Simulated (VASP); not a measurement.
Single-point calculation of TaN

- system: TaN (P1, 4 atoms in the cell)
- method: Kohn-Sham DFT of a periodic cell, r2SCAN, VASP PAW PBE potentials, recommended, no spin polarisation (VASP 6.6.1)

The structure derives from a Materials Project entry. It belongs to a series of runs on one base structure; here: start = NELMDL=-2; atoms moved at random by about 0.02 A.

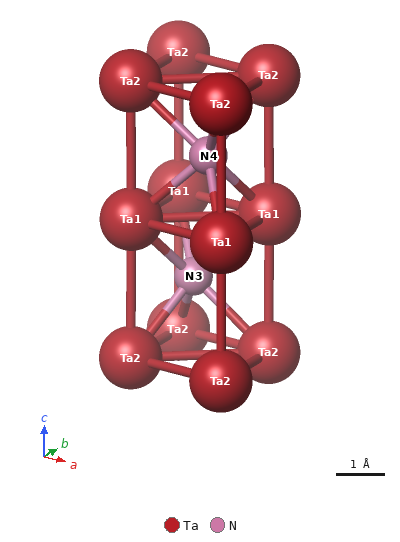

Fig. 1: The input geometry (ball-and-stick view of the cell of the calculation, seen slightly off an axis; atoms are numbered from 1 in the order of the input).

INCAR
```
SYSTEM = TaN
PREC     = Accurate       ! precision mode
ENCUT    = 520            ! plane-wave cutoff, eV
EDIFF    = 1E-6           ! SCF threshold, eV
ISMEAR   = 0              ! smearing method
SIGMA    = 0.02           ! smearing width, eV
LREAL    = .FALSE.        ! projectors in reciprocal space
LASPH    = .TRUE.         ! aspherical terms in the spheres
NELM     = 100            ! most SCF steps
ALGO     = Normal         ! electronic algorithm
ISIF     = 2              ! what is computed and relaxed
LWAVE    = .FALSE.        ! write WAVECAR
LCHARG   = .FALSE.        ! write CHGCAR
METAGGA  = R2SCAN         ! meta-GGA
LMIXTAU  = .TRUE.       
NBANDS   = 24             ! bands
NELMDL   = -2
```

KPOINTS
```
regular mesh
0
G
  7 7 4
  0 0 0
```

POSCAR
```
TaN
1.0
    2.9217699809      0.0000000000      0.0000000000
   -1.4608849905      2.5303270275      0.0000000000
    0.0000000000      0.0000000000      5.9165150000
Ta N
2 2
Direct
   -0.0041840000      0.0025350000      0.4971600000
   -0.0067550000     -0.0053770000     -0.0025350000
    0.3325710000      0.6677270000      0.2508940000
    0.6738650000      0.3333280000      0.7496260000
```

Run as:
```bash
cat potpaw_PBE.64/Ta_pv/POTCAR potpaw_PBE.64/N/POTCAR > POTCAR
mpirun -np 1 vasp_std > vasp.out
```

OSZICAR
```
N       E                     dE             d eps       ncg     rms          rms(c)
DAV:   1     0.190445456422E+03    0.19045E+03   -0.17716E+04  4752   0.144E+03
DAV:   2    -0.119927546667E+03   -0.31037E+03   -0.29568E+03  5560   0.419E+02    0.372E+01
DAV:   3    -0.121178183143E+03   -0.12506E+01   -0.12849E+02  6224   0.868E+01    0.144E+01
DAV:   4    -0.118840765203E+03    0.23374E+01   -0.69159E+00  5624   0.181E+01    0.446E+00
DAV:   5    -0.119563968979E+03   -0.72320E+00   -0.95584E-01  5752   0.778E+00    0.438E+00
DAV:   6    -0.119142752316E+03    0.42122E+00   -0.77919E-01  5944   0.551E+00    0.285E+00
DAV:   7    -0.119661987990E+03   -0.51924E+00   -0.48791E-01  5592   0.454E+00    0.265E-01
DAV:   8    -0.119664049504E+03   -0.20615E-02   -0.23048E-02  5640   0.114E+00    0.228E-01
DAV:   9    -0.119666412126E+03   -0.23626E-02   -0.11552E-03  5736   0.254E-01    0.103E-01
DAV:  10    -0.119666425124E+03   -0.12997E-04   -0.47925E-04  5984   0.169E-01    0.272E-02
DAV:  11    -0.119666525049E+03   -0.99926E-04   -0.94595E-05  5736   0.765E-02    0.348E-02
DAV:  12    -0.119666516661E+03    0.83881E-05   -0.16800E-05  5936   0.319E-02    0.273E-02
DAV:  13    -0.119666517243E+03   -0.58174E-06   -0.10704E-05  5160   0.252E-02    0.128E-02
DAV:  14    -0.119666517824E+03   -0.58157E-06   -0.33303E-06  5232   0.134E-02
   1 F= -.11966652E+03 E0= -.11966636E+03  d E =-.307632E-03
```

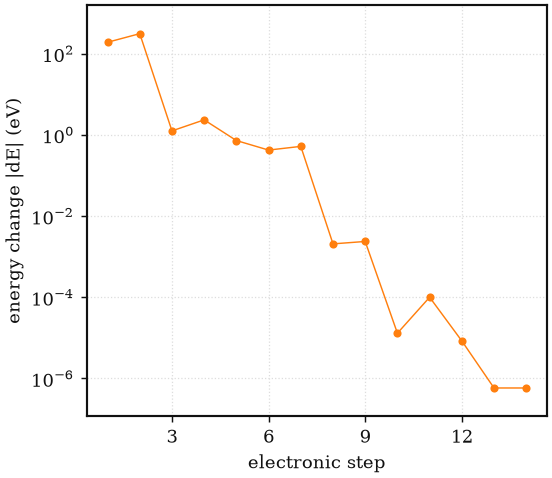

Fig. 2: Convergence of the self-consistent field: energy change |dE| against the electronic step. It takes 14 electronic steps.

Parts of OUTCAR
```
SYSTEM = TaN
   PREC = Accurate
   ENCUT = 520
   EDIFF = 1E-6
   ISMEAR = 0
   LREAL = .FALSE.
   LASPH = .TRUE.
   NELM = 100
   ISIF = 2
   METAGGA = R2SCAN
   NELMDL = -2

 Found     99 irreducible k-points:

 Following reciprocal coordinates:
            Coordinates               Weight
  0.000000  0.000000  0.000000      1.000000
  0.142857  0.000000  0.000000      2.000000
  0.000000  0.142857  0.000000      2.000000
 -0.142857  0.142857  0.000000      2.000000
  0.285714  0.000000  0.000000      2.000000
  0.000000  0.285714  0.000000      2.000000
   k-points           NKPTS =     99   k-points in BZ     NKDIM =     99   number of bands    NBANDS=     24
   number of dos      NEDOS =    301   number of ions     NIONS =      4
   total plane-waves  NPLWV =  27648
   dimension x,y,z NGX =    24 NGY =   24 NGZ =   48
   dimension x,y,z NGXF=    48 NGYF=   48 NGZF=   96
   ions per type =               2   2
   NGX,Y,Z   is equivalent  to a cutoff of  13.66, 13.66, 13.49 a.u.
   NGXF,Y,Z  is equivalent  to a cutoff of  27.31, 27.31, 26.97 a.u.
 SYSTEM =  TaN
   PREC   = accura    normal or accurate (medium, high low for compatibility)
   ISTART =      0    job   : 0-new  1-cont  2-samecut
   ICHARG =      2    charge: 1-file 2-atom 10-const
   ISPIN  =      1    spin polarized calculation?
   LNONCOLLINEAR =      F non collinear calculations
   LSORBIT =      F    spin-orbit coupling
   LASPH  =      T    aspherical Exc in radial PAW
   ENCUT  =  520.0 eV  38.22 Ry    6.18 a.u.   5.43  5.43 11.00*2*pi/ulx,y,z
   NELM   =    100;   NELMIN=  2; NELMDL= -2     # of ELM steps
   EDIFF  = 0.1E-05   stopping-criterion for ELM
   LREAL  =      F    real-space projection
   EDIFFG = 0.1E-04   stopping-criterion for IOM
   NSW    =      0    number of steps for IOM
   IBRION =     -1    ionic relax: 0-MD 1-quasi-New 2-CG
   NFREE  =      0    steps in history (QN), initial steepest desc. (CG)
   ISIF   =      2    stress and relaxation
   ISYM   =      2    0-nonsym 1-usesym 2-fastsym
   POTIM  = 0.5000    time-step for ionic-motion
   TEBEG  =    0.0;   TEEND  =   0.0 temperature during run
   PSTRESS=    0.0 pullay stress
   NELECT =      32.0000    total number of electrons
   NUPDOWN=      -1.0000    fix difference up-down
   EMIN   =  10.00;   EMAX   =-10.00  energy-range for DOS
   EFERMI =   0.00;   METHOD = LEGACY
   ISMEAR =     0;   SIGMA  =   0.02  broadening in eV -4-tet -1-fermi 0-gaus
   EFERMI_NEDOS =   21; number of points for ismear=-14 and -15
   IALGO  =     38    algorithm
   IMIX   =      4    mixing-type and parameters
     AMIX     =   0.40;   BMIX     =  1.00
     AMIX_MAG =   1.60;   BMIX_MAG =  1.00
  volume/ion in A,a.u.               =      10.94        73.79
  Fermi-wavevector in a.u.,A,eV,Ry     =   1.475124  2.787581 29.606163  2.175992
  Thomas-Fermi vector in A             =   2.589812
   LORBIT       =      0    0 simple, 1 ext, 2 COOP (PROOUT), +10 PAW based schemes
   METAGGA = R2SCAN    functional components
   LHFCALC =     F    Hartree Fock is set to
   AEXX    =    0.0000 exact exchange contribution
   IVDW    =     0    specifies the selected vdW correction
   LEPSILON=     F    determine dielectric tensor
   LRPA    =     F    only Hartree local field effects (RPA)
 non-spin polarized calculation
 Gauss-broadening in eV      SIGMA  =   0.02
  energy-cutoff  :      520.00
  volume of cell :       43.74
 maximum number of plane-waves:      1223
 NGX is ok and might be reduce to    24
   NGX = 11   NGY = 11   NGZ = 23

 number of electron      32.0000001 magnetization

 Free energy of the ion-electron system (eV)
  ---------------------------------------------------
  ext. energy  EPLUGINS =         0.00000000
  ---------------------------------------------------
  free energy    TOTEN  =      -119.66651782 eV

  energy without entropy =     -119.66621019  energy(sigma->0) =     -119.66636401

 E-fermi :   8.0047     XC(G=0): -14.2848     alpha+bet :-14.9251

 val. band max:        7.9844899057   @ k =   0.1429   0.0000   0.2500
 cond. band min:       8.0082844789   @ k =  -0.1429   0.1429   0.0000
 fundamental gap:      0.0237945733
 Fermi energy:         8.0046642540

 k-point     1 :       0.0000    0.0000    0.0000
  band No.  band energies     occupation
      1     -28.8395      2.00000
      2     -28.0755      2.00000
      3     -27.8280      2.00000
      4     -27.8269      2.00000
      5     -27.7658      2.00000
      6     -27.7650      2.00000
      7     -10.4909      2.00000
      8      -8.1287      2.00000
      9      -1.5723      2.00000
     10       2.9895      2.00000
     11       3.0356      2.00000
     12       3.6023      2.00000
     13       4.3819      2.00000
     14       5.8795      2.00000
     15       5.8954      2.00000
     16       7.8844      2.00000
     17       7.8950      2.00000
     18       8.6754      0.00000
     19       8.7500      0.00000
     20      10.4929      0.00000
     21      11.5339      0.00000
     22      12.1801      0.00000
     23      12.2096      0.00000
     24      14.2129      0.00000

 k-point     2 :       0.1429    0.0000    0.0000
  band No.  band energies     occupation
      1     -28.7884      2.00000
      2     -28.0511      2.00000
      3     -28.0453      2.00000
      4     -27.9699      2.00000
      5     -27.8758      2.00000
      6     -27.8104      2.00000
      7     -10.0626      2.00000
      8      -8.2581      2.00000
      9      -0.8704      2.00000
     10       2.7397      2.00000
     11       3.0879      2.00000
     12       3.3158      2.00000
     13       3.8241      2.00000
     14       4.4377      2.00000
     15       5.2731      2.00000
     16       8.0352      0.03066
     17       8.6181      0.00000
     18       8.6812      0.00000
     19       9.6120      0.00000
     20      10.6759      0.00000
     21      11.9649      0.00000
     22      12.6141      0.00000
     23      12.7292      0.00000
     24      13.8245      0.00000

 k-point     3 :       0.0000    0.1429    0.0000
  band No.  band energies     occupation
      1     -28.7882      2.00000
      2     -28.0524      2.00000
      3     -28.0451      2.00000
      4     -27.9706      2.00000
      5     -27.8750      2.00000
      6     -27.8099      2.00000
      7     -10.0596      2.00000
      8      -8.2628      2.00000
      9      -0.8657      2.00000
     10       2.7299      2.00000
     11       3.1131      2.00000
     12       3.3035      2.00000
     13       3.8256      2.00000
     14       4.4246      2.00000
     15       5.2882      2.00000
     16       8.0143      0.49442
     17       8.6276      0.00000
     18       8.6317      0.00000
     19       9.6562      0.00000
     20      10.6905      0.00000
     21      11.9721      0.00000
     22      12.6058      0.00000
     23      12.7090      0.00000
     24      13.9152      0.00000

 k-point     4 :      -0.1429    0.1429    0.0000
  band No.  band energies     occupation
      1     -28.7880      2.00000
      2     -28.0524      2.00000
      3     -28.0453      2.00000
      4     -27.9702      2.00000
      5     -27.8750      2.00000
      6     -27.8105      2.00000
      7     -10.0556      2.00000
      8      -8.2696      2.00000
      9      -0.8596      2.00000
     10       2.7195      2.00000
     11       3.1454      2.00000
     12       3.2921      2.00000
     13       3.8028      2.00000
     14       4.4502      2.00000
     15       5.2692      2.00000
     16       8.0083      0.79796
     17       8.5931      0.00000
     18       8.6307      0.00000
     19       9.6896      0.00000
     20      10.7154      0.00000
     21      11.9877      0.00000
     22      12.6065      0.00000
     23      12.6616      0.00000
     24      14.0381      0.00000

 k-point     5 :       0.2857    0.0000    0.0000
  band No.  band energies     occupation
      1     -28.6736      2.00000
      2     -28.5234      2.00000
      3     -28.4094      2.00000
      4     -27.9816      2.00000
      5     -27.9790      2.00000
      6     -27.9097      2.00000
      7      -9.1758      2.00000
      8      -8.3815      2.00000
      9       0.3842      2.00000
     10       1.1639      2.00000
     11       2.3306      2.00000
     12       2.3935      2.00000
     13       2.8833      2.00000
     14       4.8802      2.00000
     15       4.9752      2.00000
     16       7.2073      2.00000
     17       9.3333      0.00000
     18      10.6198      0.00000
     19      11.2251      0.00000
     20      11.5099      0.00000
     21      11.5703      0.00000
     22      12.5875      0.00000
     23      14.0516      0.00000
     24      15.3028      0.00000

 k-point     6 :       0.0000    0.2857    0.0000
  band No.  band energies     occupation
      1     -28.6726      2.00000
      2     -28.5254      2.00000
      3     -28.4105      2.00000
      4     -27.9808      2.00000
      5     -27.9788      2.00000
      6     -27.9092      2.00000
      7      -9.1622      2.00000
      8      -8.4000      2.00000
      9       0.4085      2.00000
     10       1.1561      2.00000
     11       2.3160      2.00000
     12       2.3829      2.00000
     13       2.9179      2.00000
     14       4.7812      2.00000
     15       5.0759      2.00000
     16       7.1745      2.00000
     17       9.2964      0.00000
     18      10.6184      0.00000
     19      11.2561      0.00000
     20      11.4744      0.00000
     21      11.6339      0.00000
     22      12.5862      0.00000
     23      14.1013      0.00000
     24      15.2418      0.00000

 [... further k-points ...]

------------------------ aborting loop because EDIFF is reached ----------------------------------------

  FORCE on cell =-STRESS in cart. coord.  units (eV):
  Direction    XX          YY          ZZ          XY          YZ          ZX
  --------------------------------------------------------------------------------------
  -------------------------------------------------------------------------------------
  Total       -1.4217684     -1.4232723     -0.5837722     -0.2040948      0.0116577      0.0282093
  in kB      -52.0775816    -52.1326649    -21.3828382     -7.4757346      0.4270060      1.0332701
  external PRESSURE =     -41.8643616 kB  Pullay stress =       0.0000000 kB

 VOLUME and BASIS-vectors are now :
 -----------------------------------------------------------------------------
  energy-cutoff  :      520.00
  volume of cell :       43.74
      direct lattice vectors                 reciprocal lattice vectors
     2.921769981  0.000000000  0.000000000     0.342258291  0.197602916  0.000000000
    -1.460884991  2.530327027  0.000000000     0.000000000  0.395205833  0.000000000
     0.000000000  0.000000000  5.916515000     0.000000000  0.000000000  0.169018417

 POSITION                                       TOTAL-FORCE (eV/Angst)
 -----------------------------------------------------------------------------------
      2.90584      0.00641      2.94145         0.191816     -0.098063      0.239189
      1.44900      2.51672      5.90152         0.148477      0.157021      0.164580
     -0.00378      1.68957      1.48442        -0.027319     -0.047668     -0.249983
      1.48192      0.84343      4.43517        -0.312974     -0.011290     -0.153786
 -----------------------------------------------------------------------------------
    total drift:                               -0.000218     -0.000190     -0.000275

  FREE ENERGIE OF THE ION-ELECTRON SYSTEM (eV)
  ---------------------------------------------------
  free  energy   TOTEN  =      -119.6665178245 eV

  energy  without entropy=     -119.6662101925  energy(sigma->0) =     -119.66636401
```

CONTCAR
```
TaN
   1.00000000000000
     2.9217699809000002    0.0000000000000000    0.0000000000000000
    -1.4608849905000001    2.5303270274999998    0.0000000000000000
     0.0000000000000000    0.0000000000000000    5.9165150000000004
  Ta              N
     2     2
Direct
     0.9958159999999978    0.0025350000000017    0.4971600000000009
     0.9932450000000017    0.9946229999999971    0.9974649999999983
     0.3325710000000015    0.6677269999999993    0.2508940000000024
     0.6738649999999993    0.3333280000000016    0.7496259999999992

  0.00000000E+00  0.00000000E+00  0.00000000E+00
  0.00000000E+00  0.00000000E+00  0.00000000E+00
  0.00000000E+00  0.00000000E+00  0.00000000E+00
  0.00000000E+00  0.00000000E+00  0.00000000E+00
```

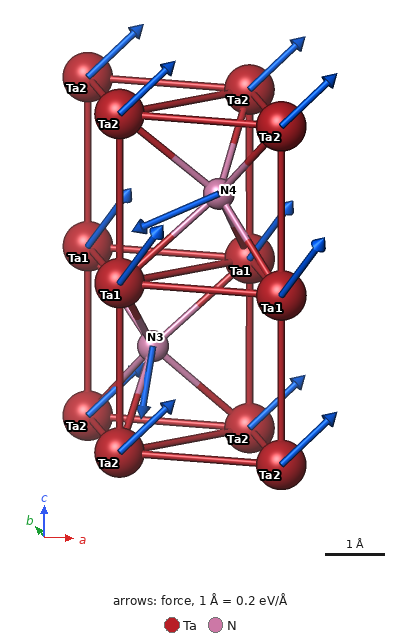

Fig. 3: Forces on the atoms as blue arrows (ball-and-stick view of the cell of the calculation, seen slightly off an axis; atoms are numbered from 1 in the order of the input). The largest act on N4 (0.35 eV/Å); Ta1 (0.32 eV/Å); Ta2 (0.27 eV/Å); N3 (0.26 eV/Å). The geometry is not a stationary point of this energy.

Key numbers

```csv
quantity,value
outcome,converged
space group (tolerance 0.01 Å),P1 (1)
electrons treated,32
free energy,−119.6665 eV
Fermi energy,8.005 eV
gap on the k-point mesh,none (metallic)
pressure,−4.19 GPa
largest force (length of the vector),0.349 eV/Å
hardware,"1 thread of Intel Xeon @ 2.50GHz (Skylake/Cascade Lake), 128 GiB of memory available, shared host"
wall time,5.2 min
peak memory,0.23 GiB
```

Spin–orbit coupling is left out, which matters for Ta.
